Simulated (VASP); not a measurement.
# MnS: cell size against the level of theory, part 2 of 4

Aim: relax MnS at several levels and hold each cell against experiment. LASPH is on for some levels and off for others; the table marks which. The start is a cell from a database of measured crystal structures.

VASP 6.6.1, plane waves and PAW; the level of theory is named at each step.

Still holding for the runs below: The cell holds one magnetic atom, so no antiferromagnetic order fits into it. Experiment finds antiferromagnetic order in this phase (below 150 K, arxiv:1108.4537), so this ferromagnetic run describes another state. The k-mesh is coarse for a metal.

So far. Step 2 (Relaxation with LDA): It ends with forces that vanish by symmetry and a pressure of 0.06 GPa. The volume lies -23.0 % from that of the database's start, which holds the thermal and zero-point expansion of its experiment. That is far more than a functional's usual error. The conventional cell has a = 4.775 Å. The largest moment is 3.14 μB.

The database entry behind the starting cell differs from later determinations by our own check (an axis about 0.2 % short against later determinations), so it need not match the best structure at ambient conditions.

## (3) Relaxation with PBEsol

This step: PBEsol, spin-polarised from a ferromagnetic start (one magnetic atom a cell); plane waves and PAW (Mn_pv, S) (VASP 6.6.1).

PBEsol restores the gradient expansion of exchange and is tuned for the cells of solids.

The input, INCAR:

```
SYSTEM = MnS
PREC = Accurate
ENCUT = 520
EDIFF = 1E-06
NELM = 100
ISMEAR = -1
SIGMA = 0.05
LREAL = .FALSE.
ALGO = Normal
GGA = PS
NBANDS = 16
ISPIN = 2
MAGMOM = 4 0
LMAXMIX = 4
LORBIT = 11
LWAVE = .FALSE.
LCHARG = .FALSE.
KPAR = 2
IBRION = 2
NSW = 60
ISIF = 3
EDIFFG = -0.01
```

The input, POSCAR:

```
MnS
1.0
    0.0000000000      2.6045000000      2.6045000000
    2.6045000000      0.0000000000      2.6045000000
    2.6045000000      2.6045000000      0.0000000000
Mn S
1 1
Direct
    0.0000000000      0.0000000000      0.0000000000
    0.5000000000      0.5000000000      0.5000000000
```

The input, KPOINTS:

```
Automatic mesh
0
Gamma
7 7 7
0 0 0
```

PAW data sets: Mn_pv and S (PBE family, release 64).

Launch:

```bash
mpirun -np 2 vasp_std
```

Log:

```text
[banner, memory and clock lines left out]
running    2 mpi-ranks, on    1 nodes
 distrk:  each k-point on    1 cores,    2 groups
 distr:  one band on    1 cores,    1 groups

 POSCAR found type information on POSCAR MnS
 POSCAR found :  2 types and       2 ions
 [... a notice as in an earlier step ...]

 LDA part: xc-table for (Slater+PW92), standard interpolation
 POSCAR, INCAR and KPOINTS ok, starting setup
 FFT: planning ... GRIDC
 FFT: planning ... GRID_SOFT
 FFT: planning ... GRID
 WAVECAR not read
 entering main loop
       N       E                     dE             d eps       ncg     rms          rms(c)
DAV:   1     0.143215917843E+03    0.14322E+03   -0.10774E+04  1296   0.123E+03
DAV:   2    -0.984368668902E+01   -0.15306E+03   -0.14566E+03  1472   0.329E+02
DAV:   3    -0.159748762805E+02   -0.61312E+01   -0.60994E+01  1552   0.720E+01
DAV:   4    -0.160491083212E+02   -0.74232E-01   -0.74220E-01  1512   0.816E+00
DAV:   5    -0.160506384310E+02   -0.15301E-02   -0.15301E-02  1600   0.120E+00    0.115E+01
DAV:   6    -0.149611888063E+02    0.10894E+01   -0.88105E+00  1328   0.360E+01    0.110E+01
DAV:   7    -0.148696161321E+02    0.91573E-01   -0.95653E-01  1296   0.148E+01    0.589E+00
DAV:   8    -0.148726449593E+02   -0.30288E-02   -0.43267E-02  1360   0.184E+00    0.324E+00
DAV:   9    -0.148642700421E+02    0.83749E-02   -0.13807E-02  1472   0.138E+00    0.468E-01
DAV:  10    -0.148658868326E+02   -0.16168E-02   -0.26170E-03  1376   0.481E-01    0.137E-01
DAV:  11    -0.148657899513E+02    0.96881E-04   -0.38891E-04  1416   0.152E-01    0.978E-02
DAV:  12    -0.148658120180E+02   -0.22067E-04   -0.89150E-05  1392   0.850E-02    0.733E-02
DAV:  13    -0.148658153521E+02   -0.33341E-05   -0.43227E-06  1472   0.266E-02    0.450E-02
DAV:  14    -0.148658208835E+02   -0.55315E-05   -0.36119E-06  1184   0.202E-02    0.788E-03
DAV:  15    -0.148658211499E+02   -0.26641E-06   -0.29513E-07   656   0.557E-03
   1 F= -.14865821E+02 E0= -.14862677E+02  d E =-.148658E+02  mag=     4.6669
 curvature:   0.00 expect dE= 0.000E+00 dE for cont linesearch  0.000E+00
 trial: gam= 0.00000 g(F)=  0.100E-60 g(S)=  0.195E+00 ort = 0.000E+00 (trialstep = 0.100E+01)
 search vector abs. value=  0.195E+00
 bond charge predicted
       N       E                     dE             d eps       ncg     rms          rms(c)
DAV:   1    -0.192938404187E+02   -0.44280E+01   -0.60162E+01  1280   0.105E+02    0.207E+01
DAV:   2    -0.157155752868E+02    0.35783E+01   -0.22483E+01  1280   0.629E+01    0.138E+01
DAV:   3    -0.149867309104E+02    0.72884E+00   -0.37475E+00  1336   0.309E+01    0.576E+00
DAV:   4    -0.149906564730E+02   -0.39256E-02   -0.10025E+00  1336   0.951E+00    0.306E+00
DAV:   5    -0.149850309919E+02    0.56255E-02   -0.25628E-02  1464   0.156E+00    0.174E+00
DAV:   6    -0.149792346380E+02    0.57964E-02   -0.92801E-03  1440   0.772E-01    0.867E-01
DAV:   7    -0.149760838236E+02    0.31508E-02   -0.48736E-03  1432   0.825E-01    0.194E-01
DAV:   8    -0.149762338320E+02   -0.15001E-03   -0.52038E-04  1424   0.270E-01    0.961E-02
DAV:   9    -0.149762285559E+02    0.52761E-05   -0.85133E-05  1568   0.106E-01    0.620E-02
DAV:  10    -0.149762301538E+02   -0.15979E-05   -0.72525E-06  1280   0.226E-02    0.398E-02
DAV:  11    -0.149762322599E+02   -0.21062E-05   -0.12355E-05  1480   0.392E-02    0.147E-02
DAV:  12    -0.149762314818E+02    0.77816E-06   -0.12168E-06   800   0.973E-03
   2 F= -.14976231E+02 E0= -.14970409E+02  d E =-.110410E+00  mag=     4.3159
[...]
3 F= -.14980586E+02 E0= -.14975109E+02  d E =-.114765E+00  mag=     4.1800
[...]
4 F= -.14965102E+02 E0= -.14959204E+02  d E =-.992806E-01  mag=     4.0327
 curvature:   7.63 expect dE= 0.256E+00 dE for cont linesearch  0.256E+00
 ZBRENT: bracketing found
 ZBRENT: interpolating
 opt :   1.2473  next Energy=   -14.980814 (dE=-0.115E+00)
 bond charge predicted
       N       E                     dE             d eps       ncg     rms          rms(c)
DAV:   1    -0.155852077071E+02   -0.62010E+00   -0.86727E+00  1280   0.434E+01    0.762E+00
DAV:   2    -0.151508949869E+02    0.43431E+00   -0.30825E+00  1280   0.296E+01    0.751E+00
DAV:   3    -0.150004523614E+02    0.15044E+00   -0.26355E-01  1344   0.823E+00    0.161E+00
DAV:   4    -0.149844524831E+02    0.16000E-01   -0.60714E-02  1448   0.196E+00    0.991E-01
DAV:   5    -0.149816889482E+02    0.27635E-02   -0.15253E-02  1432   0.124E+00    0.509E-01
DAV:   6    -0.149810316357E+02    0.65731E-03   -0.13175E-03  1608   0.398E-01    0.270E-01
DAV:   7    -0.149809025901E+02    0.12905E-03   -0.57826E-04  1416   0.203E-01    0.129E-01
DAV:   8    -0.149808678583E+02    0.34732E-04   -0.14091E-04  1448   0.112E-01    0.234E-02
DAV:   9    -0.149808712835E+02   -0.34252E-05   -0.26949E-05  1360   0.562E-02    0.138E-02
DAV:  10    -0.149808718987E+02   -0.61521E-06   -0.16133E-06   880   0.170E-02
   5 F= -.14980872E+02 E0= -.14975775E+02  d E =-.115051E+00  mag=     4.1571
 curvature:  -0.01 expect dE=-0.161E-06 dE for cont linesearch -0.161E-06
 trial: gam=-0.01091 g(F)=  0.384E-60 g(S)=  0.238E-04 ort = 0.215E-02 (trialstep = 0.105E+01)
 search vector abs. value=  0.299E-08
 reached required accuracy - stopping structural energy minimisation
```

The job ended after 70 s (2 MPI ranks of Intel Xeon Platinum 8259CL at 2.50GHz (Skylake/Cascade Lake), shared host; peak memory 0.34 GiB).

Parts of OUTCAR (step 3):

```text
The static configuration has the point symmetry O_h .

 Found     20 irreducible k-points:

   NELECT =      19.0000    total number of electrons

 E-fermi :   8.2960

 spin component 1
 k-point     1 :       0.0000    0.0000    0.0000
  band No.  band energies     occupation
    ...
      8       5.0336      1.00000
      9       5.0336      1.00000
     10       6.2652      1.00000
     11       6.2652      1.00000
     12       6.2652      1.00000
     13      11.2271      0.00000
     14      17.2650      0.00000
     15      17.2650      0.00000
     16      17.2650      0.00000

 k-point     2 :       0.1429    0.0000    0.0000
  band No.  band energies     occupation
    ...
      8       5.0735      1.00000
      9       5.0735      1.00000
     10       5.8950      1.00000
     11       7.1538      1.00000
     12       7.1538      1.00000
     13      12.3080      0.00000
     14      15.8922      0.00000
     15      17.0540      0.00000
     16      17.0540      0.00000

 k-point     3 :       0.2857    0.0000    0.0000
  band No.  band energies     occupation
    ...
      6       3.4303      1.00000
      7       3.4303      1.00000
      8       5.3841      1.00000
      9       5.3841      1.00000
     10       5.9206      1.00000
     11       8.3699      0.18595
     12       8.3699      0.18595
     13      12.3154      0.00000
     14      15.4130      0.00000
     15      15.4130      0.00000
    ...

 k-point     4 :       0.4286    0.0000    0.0000
  band No.  band energies     occupation
    ...
      6       2.9703      1.00000
      7       2.9703      1.00000
      8       5.6586      1.00000
      9       5.6586      1.00000
     10       6.1159      1.00000
     11       9.2412      0.00000
     12       9.2412      0.00000
     13      11.3051      0.00000
     14      14.0052      0.00000
     15      14.0052      0.00000
    ...

  Total       -0.0181229     -0.0181229     -0.0181229     -0.0000000      0.0000000      0.0000000
  in kB       -0.9566705     -0.9566705     -0.9566705     -0.0000000      0.0000000      0.0000000
  external PRESSURE =      -0.9566705 kB  Pullay stress =       0.0000000 kB

  energy-cutoff  :      520.00
  volume of cell :       30.35
      direct lattice vectors                 reciprocal lattice vectors
     0.000000000  2.475797037  2.475797037    -0.201955165  0.201955165  0.201955165
     2.475797037  0.000000000  2.475797037     0.201955165 -0.201955165  0.201955165
     2.475797037  2.475797037  0.000000000     0.201955165  0.201955165 -0.201955165

 POSITION                                       TOTAL-FORCE (eV/Angst)
 -----------------------------------------------------------------------------------
      0.00000      0.00000      0.00000         0.000000     -0.000000      0.000000
      2.47580      2.47580      2.47580        -0.000000      0.000000     -0.000000
 -----------------------------------------------------------------------------------
    total drift:                               -0.000000      0.000000      0.000000

  FREE ENERGIE OF THE ION-ELECTRON SYSTEM (eV)
  ---------------------------------------------------
  free  energy   TOTEN  =       -14.9808718987 eV

  energy  without entropy=      -14.9706772232  energy(sigma->0) =      -14.97577456

 total charge
# of ion       s       p       d       tot
------------------------------------------
    1        0.248   6.216   5.024  11.488
    2        1.322   2.395   0.000   3.717
--------------------------------------------------
tot          1.570   8.611   5.024  15.205

 magnetization (x)
# of ion       s       p       d       tot
------------------------------------------
    1        0.054   0.044   3.731   3.829
    2        0.026   0.034   0.000   0.060
--------------------------------------------------
tot          0.080   0.078   3.731   3.889

[... 8 parts as in an earlier step ...]

[... 9 further parts left out ...]
```

CONTCAR:

```
MnS
   1.00000000000000
     0.0000000000000000    2.4757970368386193    2.4757970368386193
     2.4757970368386193    0.0000000000000000    2.4757970368386193
     2.4757970368386193    2.4757970368386193    0.0000000000000000
  Mn              S
     1     1
Direct
     0.0000000000000000    0.0000000000000000    0.0000000000000000
     0.5000000000000000    0.5000000000000000    0.5000000000000000
```

LASPH is off, so gradient terms of the non-spherical density inside the spheres are left out; for open d or f shells this can shift gaps and moments. The PAW data sets were made with PBE, which is usual practice but a small mismatch for other functionals.

Relaxation path:

```csv
step,energy less that of the first step (eV),largest force (eV/Å),pressure (GPa),volume (Å³)
1,0.0000,0.0000,-7.45,35.33
2,-0.1104,0.0000,-1.30,31.30
3,-0.1148,0.0000,-0.45,30.52
4,-0.0993,0.0000,3.76,29.01
5,-0.1151,0.0000,-0.10,30.35
```

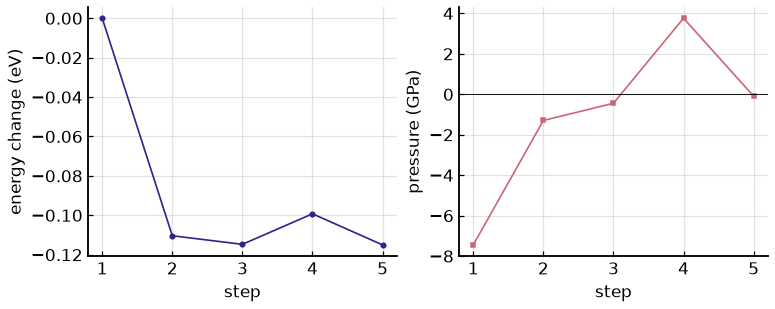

Energy and pressure along the relaxation.

```csv
"conventional cell, symmetrised",before,after,change
a (Å),5.209,4.952,-4.9 %
b (Å),5.209,4.952,-4.9 %
c (Å),5.209,4.952,-4.9 %
volume (Å³/atom),17.67,15.18,-14.1 %
```

Final coordinates:

```
Mn S
1.0
     0.00000    2.47580    2.47580
     2.47580    0.00000    2.47580
     2.47580    2.47580    0.00000
Mn S
1 1
Direct
  0.00000 0.00000 0.00000
  0.50000 0.50000 0.50000
```

This step gave:

| Property | Result |
| --- | --- |
| free energy (TOTEN) | -14.98 eV |
| energy at zero smearing | -14.98 eV |
| Fermi energy | 8.296 eV |
| pressure | -0.09567 GPa |
| moment of the cell, from the last line of the log | 4.157 μB |
| SCF cycles over all ionic steps | 55 |

Spin moment in the PAW sphere by atom:

```csv
atom,spin moment in the PAW sphere (μB)
Mn1,3.83
S2,0.06
```

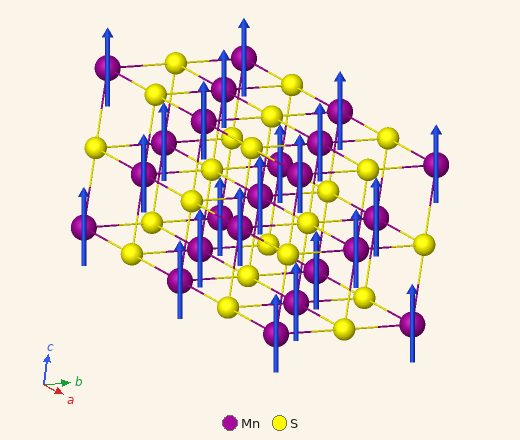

Spin moment in the PAW sphere as arrows, the longest 3.83 μB. Up and down stand for the sign. Arrows give size and sign along the axis of quantisation, drawn up and down the page. 2×1×1 conventional cells are drawn. Some periodic images of atoms are drawn too.

It ends at 15.18 Å³/atom, -14.1 % from the start, with -0.10 GPa left. The conventional cell has a = 4.952 Å. The largest moment is 3.83 μB. That is far more than a functional's usual error.

## (4) Relaxation with PBE

This step: PBE, spin-polarised from a ferromagnetic start (one magnetic atom a cell); plane waves and PAW (Mn_pv, S) (VASP 6.6.1).

PBE, the usual starting point, adds the gradient of the density.

Edit INCAR of step 3 so:

```diff
@@ -9,3 +9,3 @@
 ALGO = Normal
-GGA = PS
+GGA = PE
 NBANDS = 16
```

POSCAR is that of step 3.

KPOINTS is that of step 3.

Launch:

```bash
mpirun -np 2 vasp_std
```

Log:

```text
[banner, memory and clock lines left out]
running    2 mpi-ranks, on    1 nodes
[...]
LDA part: xc-table for (Slater+PW92), standard interpolation
 POSCAR, INCAR and KPOINTS ok, starting setup
[...]
entering main loop
       N       E                     dE             d eps       ncg     rms          rms(c)
DAV:   1     0.144511641927E+03    0.14451E+03   -0.10801E+04  1296   0.124E+03
DAV:   2    -0.895941500249E+01   -0.15347E+03   -0.14600E+03  1464   0.329E+02
DAV:   3    -0.151354873840E+02   -0.61761E+01   -0.61484E+01  1568   0.723E+01
DAV:   4    -0.152100234353E+02   -0.74536E-01   -0.74525E-01  1520   0.817E+00
[...]
DAV:  13    -0.140770918304E+02   -0.92626E-05   -0.52326E-06  1384   0.267E-02    0.506E-02
DAV:  14    -0.140771007139E+02   -0.88835E-05   -0.86936E-06  1360   0.271E-02    0.967E-03
DAV:  15    -0.140771012194E+02   -0.50544E-06   -0.46746E-07   824   0.719E-03
   1 F= -.14077101E+02 E0= -.14074304E+02  d E =-.140771E+02  mag=     4.6926
[...]
DAV:   8    -0.140964243774E+02    0.37030E-05   -0.45819E-05  1504   0.567E-02    0.296E-02
DAV:   9    -0.140964215457E+02    0.28317E-05   -0.34867E-06  1344   0.160E-02    0.976E-03
DAV:  10    -0.140964212910E+02    0.25476E-06   -0.56713E-07   656   0.895E-03
   2 F= -.14096421E+02 E0= -.14092813E+02  d E =-.193201E-01  mag=     4.5842
 trial-energy change:   -0.019320  1 .order   -0.018697   -0.036259   -0.001135
 step:   1.0291(harm=  1.0323)  dis= 0.00000  next Energy=   -14.096438 (dE=-0.193E-01)
[...]
N       E                     dE             d eps       ncg     rms          rms(c)
DAV:   1    -0.140970674841E+02   -0.64594E-03   -0.96180E-03  1280   0.139E+00    0.252E-01
DAV:   2    -0.140964931824E+02    0.57430E-03   -0.23262E-03  1280   0.774E-01    0.229E-01
DAV:   3    -0.140964579364E+02    0.35246E-04   -0.10545E-04  1336   0.149E-01    0.546E-02
DAV:   4    -0.140964477036E+02    0.10233E-04   -0.44367E-05  1376   0.410E-02    0.286E-02
DAV:   5    -0.140964462508E+02    0.14527E-05   -0.61874E-06  1416   0.299E-02    0.184E-02
DAV:   6    -0.140964465582E+02   -0.30735E-06   -0.77817E-07  1000   0.879E-03
   3 F= -.14096447E+02 E0= -.14092828E+02  d E =-.193453E-01  mag=     4.5812
[...]
reached required accuracy - stopping structural energy minimisation
```

It took 36 s on 2 MPI ranks; peak memory 0.33 GiB.

OUTCAR, selected parts (step 4):

```text
  Total       -0.0025108     -0.0025108     -0.0025108      0.0000000      0.0000000      0.0000000
  in kB       -0.1200646     -0.1200646     -0.1200646      0.0000000      0.0000000      0.0000000
  external PRESSURE =      -0.1200646 kB  Pullay stress =       0.0000000 kB

 POSITION                                       TOTAL-FORCE (eV/Angst)
 -----------------------------------------------------------------------------------
      0.00000      0.00000      0.00000        -0.000000      0.000000      0.000000
      2.55873      2.55873      2.55873         0.000000     -0.000000     -0.000000
 -----------------------------------------------------------------------------------
    total drift:                               -0.000000      0.000000      0.000000

  FREE ENERGIE OF THE ION-ELECTRON SYSTEM (eV)
  ---------------------------------------------------
  free  energy   TOTEN  =       -14.0964465582 eV

  energy  without entropy=      -14.0892097975  energy(sigma->0) =      -14.09282818

 magnetization (x)
# of ion       s       p       d       tot
------------------------------------------
    1        0.052   0.041   4.063   4.157
    2        0.028   0.069   0.000   0.097
--------------------------------------------------
tot          0.080   0.111   4.063   4.254

[... 2 parts as in an earlier step ...]

[... 2 further parts left out ...]
[key lines of the parts left out:]
E-fermi :   7.2576
```

Relaxation path:

```csv
step,energy less that of the first step (eV),largest force (eV/Å),pressure (GPa),volume (Å³)
1,0.0000,0.0000,-3.21,35.33
2,-0.0193,0.0000,-0.11,33.56
3,-0.0193,0.0000,-0.01,33.50
```

```csv
"conventional cell, symmetrised",before,after,change
a (Å),5.209,5.117,-1.8 %
b (Å),5.209,5.117,-1.8 %
c (Å),5.209,5.117,-1.8 %
volume (Å³/atom),17.67,16.75,-5.2 %
```

Final coordinates:

```
Mn S
1.0
     0.00000    2.55873    2.55873
     2.55873    0.00000    2.55873
     2.55873    2.55873    0.00000
Mn S
1 1
Direct
  0.00000 0.00000 0.00000
  0.50000 0.50000 0.50000
```

Spin moment in the PAW sphere by atom:

```csv
atom,spin moment in the PAW sphere (μB)
Mn1,4.16
S2,0.10
```

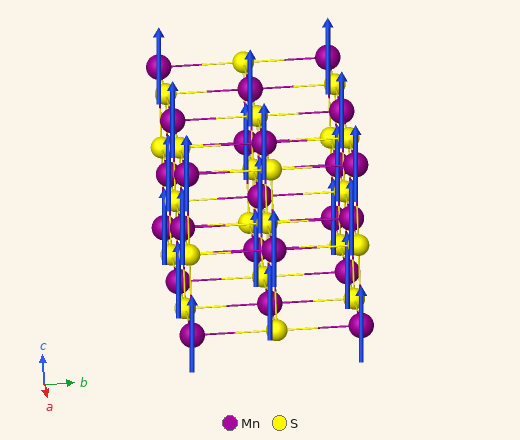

Spin moment in the PAW sphere as arrows, the longest 4.16 μB. Up and down stand for the sign. Arrows give size and sign along the axis of quantisation, drawn up and down the page. 2×1×1 conventional cells are drawn. Some periodic images of atoms are drawn too.

It ends at 16.75 Å³/atom, -5.2 % from the start, with -0.01 GPa left. The conventional cell has a = 5.117 Å. Against its usual tendency, PBE gives a cell smaller than the listed one. The largest moment is 4.16 μB.

(Continued in part 3 of 4.)

[Lines on the potential files, build, host, timing and source positions are cut from VASP's logs without a mark.]

[Logs are printed without paths, hosts, clocks, repeated set-up lines and the standing remarks that a program may print on its own settings, such as how far it seeks lower states.]

[Hosts, paths, dates, database ids (printed as entryN), source tags and the programs' standing remarks are cut or masked in the printed files.]

[A measured line is paired with the nearest computed mode of its activity, which favours agreement.]

[In band tables of VASP the shares of atoms and orbitals are scaled to a sum of 1 inside the atoms' spheres.]
